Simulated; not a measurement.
**LaAl3: a trial structure relaxed**

Where does this trial cell of LaAl3 go when cell and atoms are let free?

Computed with an electronic-structure code (DFT PBE, scalar-relativistic, plane waves, PAW, unless a step's input says otherwise).

2 further runs of the same task are left out: 1 that didn't finish, 1 set aside as unsound or not needed.

## Step 1: Starting point

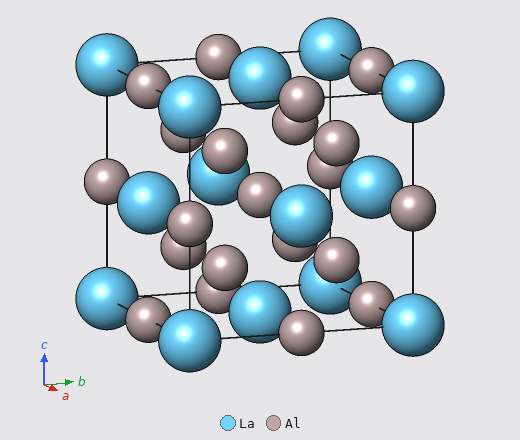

The starting structure, seen slightly off an axis (lanthanum blue, aluminium light grey). Atoms on the faces are drawn again on the opposite ones. The cell drawn here is the conventional one.

Structure file:

```xyz
4
Lattice="0.0000 3.6542 3.6542 3.6542 0.0000 3.6542 3.6542 3.6542 0.0000" Properties=species:S:1:pos:R:3 pbc="T T T"
La    0.0000    0.0000    0.0000
Al    5.4812    5.4812    5.4812
Al    3.6542    3.6542    3.6542
Al    1.8271    1.8271    1.8271
```

Recipe of the guess: species swapped into a database cell of DyMg3 (Fm-3m, No. 225), with La on the Dy sites and Al on the Mg sites. Its size is a rough estimate.

## Step 2: The guess as it stands, on a coarse mesh

Input file input.yaml:

```yaml
crystal:
  lattice:
    - [0.0, 3.65415982, 3.65415982]
    - [3.65415982, 0.0, 3.65415982]
    - [3.65415982, 3.65415982, 0.0]
  atoms:
    - { symbol: La, position: [0.0, 0.0, 0.0] }
    - { symbol: Al, position: [0.75, 0.75, 0.75] }
    - { symbol: Al, position: [0.5, 0.5, 0.5] }
    - { symbol: Al, position: [0.25, 0.25, 0.25] }
basis:
  ecutwfc: 420
kpoints:
  mp_grid: { grid: [4, 4, 4] }
hamiltonian:
  xc: pbe
scf:
  occupations: { method: gaussian, width: 0.1 }
  lower_state_search: "off"
output:
  forces: true
  stress: true
  eigenvalues: true
```

Launch:

```sh
$ dft run input.yaml --threads 1 --pin off --max-ram 2048MiB --backend cpu --events-out ev --progress --plain --runs-dir out
```

Log, shortened:

```text
Warning: RAYON_NUM_THREADS=1 ignored (pool sized by the plan → 1); use --threads N
[...]
Pseudopotentials: kind: paw
Pseudopotential: La, paw, valence charge 11, recommended cutoff 420 eV (normal), La.paw
Pseudopotential: Al, paw, valence charge 3, recommended cutoff 420 eV (normal), Al.paw
Functional definition: PBE
[...]
Crystal: 4 atoms, lattice volume = 97.587 Å³
Basis set: ecut = 420 eV, 1917 PW (Γ), exchange–correlation on 72×72×72 points (8 copies of the dense FFT grid, shifted against one another)
Bands: 14, of which v1, the nominal top of the filled ones, is band 10 counted from 1 (9 counted from 0)
Symmetry: 48 space group operations
Space group: Fm-3m (ITA 225), of the structure as read, at distance tolerance 4.6e-5 Å
k-points: 8 of 64
[...]
SCF iter   1: F=—  HF=-7862.734952 eV  |F-HF|=—  |Δ(HF+E_count)|=         —  Δρ=5.78e-3  dr2=3.56e-2  ethr=1.77e-3  ⟨swp⟩=5.5  Hψ=1325  notcnv=0
[...]
SCF iter   7: F=-7862.722639 eV  HF=-7862.722639 eV  |F-HF|=2.19e-9  |Δ(HF+E_count)|=   1.81e-7  Δρ=1.58e-6  dr2=4.45e-9  ethr=5.00e-10  ⟨swp⟩=8.1  Hψ=696  notcnv=0
[...]
SCF converged after 7 iterations
Free energy (F): -7862.722639 eV
[...]
E sigma→0 (E₀):  -7862.710861 eV
Entropy (-TS):   -0.023556 eV (-5.889 meV/atom)
Fermi energy:    8.341788 eV
[...]
--- Forces (eV/Å), atoms counted from 1 ---
  atom   1  La    -0.00000000     0.00000000     0.00000000
  atom   2  Al    -0.00000000    -0.00000000    -0.00000000
  atom   3  Al     0.00000000    -0.00000000    -0.00000000
  atom   4  Al    -0.00000000     0.00000000    -0.00000000
[...]
--- Stress (GPa, compression-positive) ---
       -4.885606      -0.000000      -0.000000
       -0.000000      -4.885606      -0.000000
        0.000000      -0.000000      -4.885606
  P = ⅓ Tr σ = -4.8856 GPa (-48.856 kbar)
--- Band table (eV; the first three rows and the last of 8) ---
  k-point 0: bands = ["-24.7711", "-8.5908", "-8.5908", "-8.5908", "-0.1896", "5.8000", "5.8000", "5.8000", "5.9069", "7.8123", "7.8123", "7.8123", "8.2403", "8.3462", "8.3462", "10.1020", "10.1020", "10.1020"]
[...]
```

Run time: 1.3 s. Hardware: 1 thread of Arm Neoverse V2, shared host; peak memory 0.32 GiB.

From the probe: pressure -4.9 GPa, largest force 0.00 eV/Å, gap on this mesh none (metal). A guess like this is first relaxed loosely on the coarse mesh.

## Step 3: A loose first relaxation

Edit input.yaml of step 2 so:

```diff
@@ -23 +23,6 @@
   eigenvalues: true
+relax:
+  adjacent_minimum: "off"
+  f_tol: 0.04
+  max_steps: 70
+  cell: { stress_tol: 0.4 }
```

Launch:

```sh
$ dft run input.yaml --threads 1 --pin off --max-ram 2048MiB --backend cpu --events-out ev --progress --plain --runs-dir out
```

Log:

```text
Warning: RAYON_NUM_THREADS=1 ignored (pool sized by the plan → 1); use --threads N
Engine: dft, aarch64-unknown-linux-gnu
Pseudopotentials: kind: paw
Pseudopotential: La, paw, valence charge 11, recommended cutoff 420 eV (normal), La.paw
Pseudopotential: Al, paw, valence charge 3, recommended cutoff 420 eV (normal), Al.paw
Functional definition: PBE
  parameter kappa = 0.804
  parameter beta = 0.06672455060314922
  exchange = pbe_x(kappa = kappa, mu = beta*pi^2/3)
  correlation = pbe_c(beta = beta)
Crystal: 4 atoms, lattice volume = 97.587 Å³
Basis set: ecut = 420 eV, 1917 PW (Γ), exchange–correlation on 72×72×72 points (8 copies of the dense FFT grid, shifted against one another)
Bands: 14, of which v1, the nominal top of the filled ones, is band 10 counted from 1 (9 counted from 0)
Symmetry: 48 space group operations
Space group: Fm-3m (ITA 225), of the structure as read, at distance tolerance 4.6e-5 Å
k-points: 8 of 64
Non-local potential: La, projectors of the file, l = 0: 3, l = 1: 2, l = 2: 2, l = 3: 3
Non-local potential: Al, projectors of the file, l = 0: 2, l = 1: 2, l = 2: 1
PAW form: soft (Blöchl's): semilocal exchange-correlation on the pseudo side does not see the compensation charge
PAW one-centre angular grid: La, 590 points (default); XC on 64 Gauss nodes
PAW one-centre angular grid: Al, 110 points (default); XC on 64 Gauss nodes
Initial density: superposition of atomic densities (neutral atoms: chi_scale 0, normalization atom), corrected by the library's trained network
Initial wavefunctions: pseudopotential atomic-orbital guess
Functional: x = pbe(κ = 0.804, μ = 0.2195149727645171), c = pbe(β = 0.06672455060314922)
SCF iter   1: F=—  HF=-7862.734952 eV  |F-HF|=—  |Δ(HF+E_count)|=         —  Δρ=5.78e-3  dr2=3.56e-2  ethr=1.77e-3  ⟨swp⟩=5.5  Hψ=1325  notcnv=0
automatic band count: the SCF goes on with 18 bands, as 14 were too few: the levels above may hold too much charge
preconditioner: auto → none  [insulator: Δε(μ)=0.114 eV  Ē_g=4.705 eV  σ=0.100 eV  W_gap=0.58  n_scr=14 (ndim 8)  ℏωp=13.0 eV  f_vac=0.000  D(μ)=3.81/eV (n_scr^D=26)  ε∞_Penn≈8.7]
SCF iter   2: F=—  HF=-7862.722993 eV  |F-HF|=—  |Δ(HF+E_count)|=   1.20e-2  Δρ=1.63e-3  dr2=2.28e-3  ethr=1.78e-4  ⟨swp⟩=3.0  Hψ=325  notcnv=0  defer=12
SCF iter   3: F=—  HF=-7862.722703 eV  |F-HF|=—  |Δ(HF+E_count)|=   2.90e-4  Δρ=5.99e-4  dr2=8.07e-4  ethr=1.14e-5  ⟨swp⟩=2.4  Hψ=244  notcnv=0  defer=12
SCF iter   4: F=—  HF=-7862.722614 eV  |F-HF|=—  |Δ(HF+E_count)|=   8.88e-5  Δρ=3.65e-4  dr2=2.02e-4  ethr=4.04e-6  ⟨swp⟩=2.2  Hψ=197  notcnv=0  defer=12
SCF iter   5: F=—  HF=-7862.722585 eV  |F-HF|=—  |Δ(HF+E_count)|=   2.93e-5  Δρ=1.08e-4  dr2=9.85e-6  ethr=1.01e-6  ⟨swp⟩=2.4  Hψ=207  notcnv=0  defer=12
SCF iter   6: F=—  HF=-7862.722639 eV  |F-HF|=—  |Δ(HF+E_count)|=   5.38e-5  Δρ=1.67e-5  dr2=1.73e-7  ethr=4.93e-8  ⟨swp⟩=2.4  Hψ=211  notcnv=0  defer=12
SCF iter   7: F=-7862.722639 eV  HF=-7862.722639 eV  |F-HF|=2.17e-9  |Δ(HF+E_count)|=   1.81e-7  Δρ=1.58e-6  dr2=4.43e-9  ethr=5.00e-10  ⟨swp⟩=8.1  Hψ=696  notcnv=0
SCF 1 converged in 7 iterations: F = -7862.722639 eV  dr2 = 4.43e-9
relax step   1: F+E_penalty+E_count = -7862.72263907 eV  Δ(F+E_penalty+E_count) = +0.000e0 eV  max|allowed force component| = 7.517e-18 eV/Å  Δτ_max = 0.0000 Å  P = -4.886 GPa  Ω = 97.587 Å³  (7 SCF iters, dr2 threshold 1.00e-7 eV, accepted)
Crystal: 4 atoms, lattice volume = 86.386 Å³
Basis set: ecut = 420 eV, 1687 PW (Γ), exchange–correlation on 72×72×72 points (8 copies of the dense FFT grid, shifted against one another)
Bands: 18, of which v1, the nominal top of the filled ones, is band 10 counted from 1 (9 counted from 0)
Initial density: handed on by an earlier stage of this run
Initial wavefunctions: those handed on with the density
iter 1 solved again at ethr=1.67e-4 eV; its pass at ethr=3.10e-3 eV (dr2=3.34e-2 eV) is discarded
SCF iter   1: F=—  HF=-7862.920778 eV  |F-HF|=—  |Δ(HF+E_count)|=         —  Δρ=4.22e-3  dr2=3.38e-2  ethr=1.67e-4  ⟨swp⟩=2.0  Hψ=954  notcnv=0
preconditioner: auto → Kerker (q_TF=auto, 2.138 Å⁻¹)  [metal: Δε(μ)=0.106 eV  Ē_g=5.214 eV  σ=0.100 eV  W_gap=0.43  n_scr=14 (ndim 8)  ℏωp=13.8 eV  f_vac=0.000  D(μ)=5.56/eV (n_scr^D=58)]
SCF iter   2: F=—  HF=-7862.912652 eV  |F-HF|=—  |Δ(HF+E_count)|=   8.13e-3  Δρ=2.57e-3  dr2=1.05e-2  ethr=1.67e-4  ⟨swp⟩=2.1  Hψ=202  notcnv=0
SCF iter   3: F=—  HF=-7862.908672 eV  |F-HF|=—  |Δ(HF+E_count)|=   3.98e-3  Δρ=4.81e-4  dr2=2.77e-4  ethr=5.23e-5  ⟨swp⟩=2.4  Hψ=249  notcnv=0
SCF iter   4: F=—  HF=-7862.908568 eV  |F-HF|=—  |Δ(HF+E_count)|=   1.05e-4  Δρ=1.60e-4  dr2=2.53e-5  ethr=1.38e-6  ⟨swp⟩=2.2  Hψ=192  notcnv=0
SCF iter   5: F=—  HF=-7862.908557 eV  |F-HF|=—  |Δ(HF+E_count)|=   1.05e-5  Δρ=2.23e-5  dr2=7.39e-7  ethr=1.27e-7  ⟨swp⟩=2.4  Hψ=195  notcnv=0
SCF iter   6: F=-7862.908557 eV  HF=-7862.908557 eV  |F-HF|=5.96e-9  |Δ(HF+E_count)|=   1.80e-7  Δρ=3.45e-6  dr2=1.10e-8  ethr=2.00e-9  ⟨swp⟩=5.8  Hψ=651  notcnv=0
SCF 2 converged in 6 iterations: F = -7862.908557 eV  dr2 = 1.10e-8
relax step   2: F+E_penalty+E_count = -7862.90855684 eV  Δ(F+E_penalty+E_count) = -1.859e-1 eV  max|allowed force component| = 1.012e-17 eV/Å  Δτ_max = 0.0000 Å  P = +0.444 GPa  Ω = 86.386 Å³  energy of the carried Pulay correction = +1.787e-3 eV  (6 SCF iters, dr2 threshold 4.00e-7 eV, accepted)
Crystal: 4 atoms, lattice volume = 87.220 Å³
iter 1 solved again at ethr=7.53e-7 eV; its pass at ethr=3.10e-3 eV (dr2=1.51e-4 eV) is discarded
SCF iter   1: F=—  HF=-7862.909337 eV  |F-HF|=—  |Δ(HF+E_count)|=         —  Δρ=3.13e-4  dr2=1.65e-4  ethr=7.53e-7  ⟨swp⟩=2.0  Hψ=914  notcnv=0
preconditioner: auto → none  [insulator: Δε(μ)=0.113 eV  Ē_g=5.135 eV  σ=0.100 eV  W_gap=0.54  n_scr=14 (ndim 8)  ℏωp=13.8 eV  f_vac=0.000  D(μ)=4.60/eV (n_scr^D=50)  ε∞_Penn≈8.2]
SCF iter   2: F=—  HF=-7862.909267 eV  |F-HF|=—  |Δ(HF+E_count)|=   7.00e-5  Δρ=1.72e-4  dr2=4.42e-5  ethr=7.53e-7  ⟨swp⟩=2.0  Hψ=199  notcnv=0
SCF iter   3: F=—  HF=-7862.909255 eV  |F-HF|=—  |Δ(HF+E_count)|=   1.18e-5  Δρ=7.69e-5  dr2=1.03e-5  ethr=2.21e-7  ⟨swp⟩=2.4  Hψ=225  notcnv=0
SCF iter   4: F=—  HF=-7862.909252 eV  |F-HF|=—  |Δ(HF+E_count)|=   3.68e-6  Δρ=3.09e-5  dr2=1.25e-6  ethr=5.17e-8  ⟨swp⟩=2.5  Hψ=212  notcnv=0
SCF iter   5: F=-7862.909251 eV  HF=-7862.909251 eV  |F-HF|=3.06e-8  |Δ(HF+E_count)|=   5.73e-7  Δρ=6.97e-6  dr2=4.35e-8  ethr=2.00e-9  ⟨swp⟩=5.2  Hψ=624  notcnv=0
SCF 3 converged in 5 iterations: F = -7862.909251 eV  dr2 = 4.35e-8
relax step   3: F+E_penalty+E_count = -7862.90925101 eV  Δ(F+E_penalty+E_count) = -6.942e-4 eV  max|allowed force component| = 1.793e-17 eV/Å  Δτ_max = 0.0000 Å  P = -0.119 GPa  Ω = 87.220 Å³  energy of the carried Pulay correction = +1.647e-3 eV  (5 SCF iters, dr2 threshold 4.00e-7 eV, accepted)
Initial wavefunctions: pseudopotential atomic-orbital guess (no wavefunctions were taken with the density)
iter 1 solved again at ethr=9.73e-8 eV; its pass at ethr=3.10e-3 eV (dr2=1.95e-5 eV) is discarded
SCF iter   1: F=—  HF=-7862.908148 eV  |F-HF|=—  |Δ(HF+E_count)|=         —  Δρ=4.97e-5  dr2=2.37e-7  ethr=9.73e-8  ⟨swp⟩=3.0  Hψ=1152  notcnv=0
preconditioner: auto → none  [insulator: Δε(μ)=0.110 eV  Ē_g=5.132 eV  σ=0.100 eV  W_gap=0.53  n_scr=14 (ndim 8)  ℏωp=13.8 eV  f_vac=0.000  D(μ)=4.66/eV (n_scr^D=58)  ε∞_Penn≈8.2]
SCF iter   2: F=—  HF=-7862.908128 eV  |F-HF|=—  |Δ(HF+E_count)|=   1.95e-5  Δρ=2.52e-5  dr2=7.18e-8  ethr=1.19e-9  ⟨swp⟩=2.0  Hψ=196  notcnv=0
SCF iter   3: F=—  HF=-7862.908129 eV  |F-HF|=—  |Δ(HF+E_count)|=   6.86e-7  Δρ=8.10e-6  dr2=1.24e-7  ethr=3.59e-10  ⟨swp⟩=2.0  Hψ=234  notcnv=0
SCF iter   4: F=-7862.908129 eV  HF=-7862.908129 eV  |F-HF|=5.18e-11  |Δ(HF+E_count)|=   2.28e-8  Δρ=6.28e-7  dr2=2.55e-10  ethr=1.28e-11  ⟨swp⟩=3.8  Hψ=596  notcnv=0
SCF 4 converged in 4 iterations: F = -7862.908129 eV  dr2 = 2.55e-10
relax step   4: F+E_penalty+E_count = -7862.90812875 eV  Δ(F+E_penalty+E_count) = +1.122e-3 eV  max|allowed force component| = 2.255e-17 eV/Å  Δτ_max = 0.0000 Å  P = -0.135 GPa  Ω = 87.220 Å³  stress off target by 1.35e-1 GPa  SCF on the basis re-selected at this cell (its energy is not comparable with the rows above)  (4 SCF iters)
basis re-selected at this cell: Δ(F+E_penalty+E_count) = +1.122e-3 eV, ΔP = -0.017 GPa vs the last step (what re-selecting the basis moved, of the pressure what is left beyond the Pulay correction that the steps carried, after the strain that the cell walked since its last selection, with what the two solves' SCF thresholds leave and, on support functions, any second-order correction that the steps lacked; it is no measure of the basis error at this ecutwfc). This SCF's stress stands 1.35e-1 GPa from its target on what of the cell is left free (relax.cell.stress_tol is 4.00e-1 GPa) and its largest allowed force component is 2.26e-17 eV/Å (relax.f_tol is 4.00e-2 eV/Å): within both
SCF converged after 4 iterations
Free energy (F): -7862.908129 eV
Harris-Foulkes:  -7862.908129 eV  (|F-HF|=5.18e-11)
Internal energy: -7862.884828 eV  (E = F + TS)
E sigma→0 (E₀):  -7862.896478 eV
Entropy (-TS):   -0.023301 eV (-5.825 meV/atom)
Fermi energy:    9.604529 eV
--- Per-component energies (eV) ---
  E_band       = -20.754420
  E_kinetic    = 257.792331
  E_local      = -396.166793  (includes V_loc(G=0)·N_el)
  E_nonlocal   = 129.191828
  E_hartree    = 148.292798
  E_xc         = -256.833004
  E_vxc        = -232.294455  (∫ρ·V_xc dr)
  E_paw        = -6819.768037  (= ΣΔE_a)
  E_vpaw       = -75.862956  (= ΣTr[D̂ρ^β])
  E_aug_tail   = -0.000006  (compensation charges beyond the density's cutoff)
  E_ewald      = -925.393945
  E_smearing   = -0.023301  (= −TS)
  E_closure    = -0.000000  (closes the sum)
  Σ components = -7862.908129   (vs F -7862.908129, Δ=0.00e0)
--- Forces (eV/Å), atoms counted from 1 ---
  atom   1  La    -0.00000000     0.00000000     0.00000000
  atom   2  Al     0.00000000    -0.00000000    -0.00000000
  atom   3  Al     0.00000000    -0.00000000    -0.00000000
  atom   4  Al    -0.00000000     0.00000000     0.00000000
  max |Σ_I F_I| component: 6.94e-18 eV/Å
--- Stress (GPa, compression-positive) ---
       -0.135260      -0.000000      -0.000000
       -0.000000      -0.135260       0.000000
       -0.000000       0.000000      -0.135260
  P = ⅓ Tr σ = -0.1353 GPa (-1.353 kbar)
--- Band table (eV; the first three rows and the last of 8) ---
  k-point 0: bands = ["-23.2731", "-7.1746", "-7.1746", "-7.1746", "0.5501", "6.7152", "6.7152", "6.7152", "7.3543", "8.9098", "8.9098", "8.9098", "9.3976", "9.3976", "10.1101", "11.6534", "11.6534", "11.6534"]
  k-point 1: bands = ["-23.2689", "-7.2906", "-7.1880", "-7.1880", "1.2718", "4.8154", "6.7305", "6.7305", "7.4494", "8.2478", "8.2478", "9.8809", "11.1086", "11.1086", "11.2518", "11.5069", "11.5069", "11.6592"]
  k-point 2: bands = ["-23.2647", "-7.3993", "-7.2012", "-7.2012", "2.8247", "3.0208", "6.4474", "6.4474", "7.1982", "9.4474", "9.5015", "9.5015", "10.1058", "10.1058", "11.2107", "11.5281", "11.5281", "11.6650"]
  k-point 7: bands = ["-23.2620", "-7.3172", "-7.3172", "-7.2515", "3.4051", "4.0675", "4.0675", "5.7248", "8.4451", "8.4451", "10.2498", "10.2952", "11.1452", "11.1928", "11.3347", "11.3347", "11.6122", "11.6122"]
--- Relaxed structure (3 steps of the walk, 3 accepted, 1 SCFs on fresh bases) ---
  F+E_penalty+E_count = -7862.90812875 eV   max|allowed force component| = 2.255e-17 eV/Å   (the final SCF, on the basis selected at the relaxed cell)
  cell:  # Å, volume = 87.2199 Å³
    - [-8.407363854277723e-34, 3.519885163436035, 3.519885163436035]
    - [3.519885163436035, -5.095372032895588e-35, 3.519885163436035]
    - [3.519885163436035, 3.519885163436035, -1.0955049870725517e-33]
  atoms:
    - { symbol: La, position: [1.498840939768557e-33, -8.70874328590288e-34, -1.1316463767462384e-33] }
    - { symbol: Al, position: [0.75, 0.75, 0.75] }
    - { symbol: Al, position: [0.5, 0.5, 0.5] }
    - { symbol: Al, position: [0.25, 0.25, 0.25] }
```

It took 4.6 s on 1 thread of Arm Neoverse V2, shared host; peak memory 0.33 GiB.

The steps of the relaxation:

```csv
step,E - E(step 1) (eV/cell),largest force component (eV/Å),pressure (GPa),volume (Å³)
1,0.0000,0.0000,-4.89,97.59
2,-0.1859,0.0000,0.44,86.39
3,-0.1866,0.0000,-0.12,87.22
4,-0.1855,0.0000,-0.14,87.22
```

Step 1 is the start. Step 4 repeats the geometry before it on a plane-wave basis chosen anew for that cell, so its energy need not be comparable with the rows above.

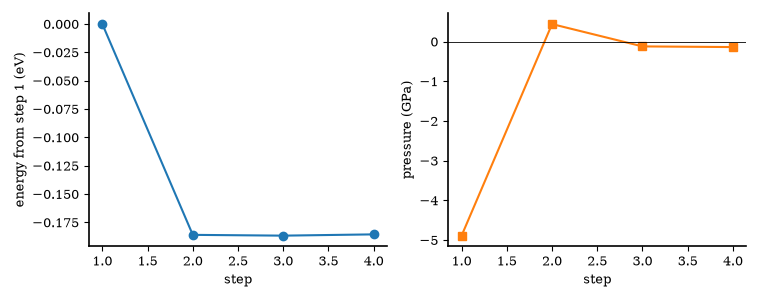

Energy and pressure along the relaxation.

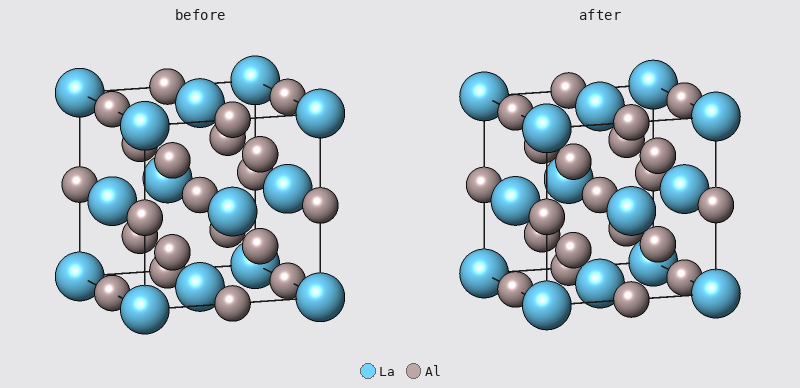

Before and after, at one scale.

Lengths and angles in the start's conventional setting:

|  | before | after | change |
| --- | --- | --- | --- |
| a (Å) | 7.308 | 7.040 | -3.7 % |
| b (Å) | 7.308 | 7.040 | -3.7 % |
| c (Å) | 7.308 | 7.040 | -3.7 % |
| volume (Å³/atom) | 24.40 | 21.80 | -10.6 % |
| shortest distance (Å) | 3.165 | 3.048 | -3.7 % |
| space group (0.01 Å) | Fm-3m | Fm-3m | same |

Forces and stress were held to the start's 48 operations: a distortion of lower symmetry was not tested.

(Continued in part 2 of 2.)
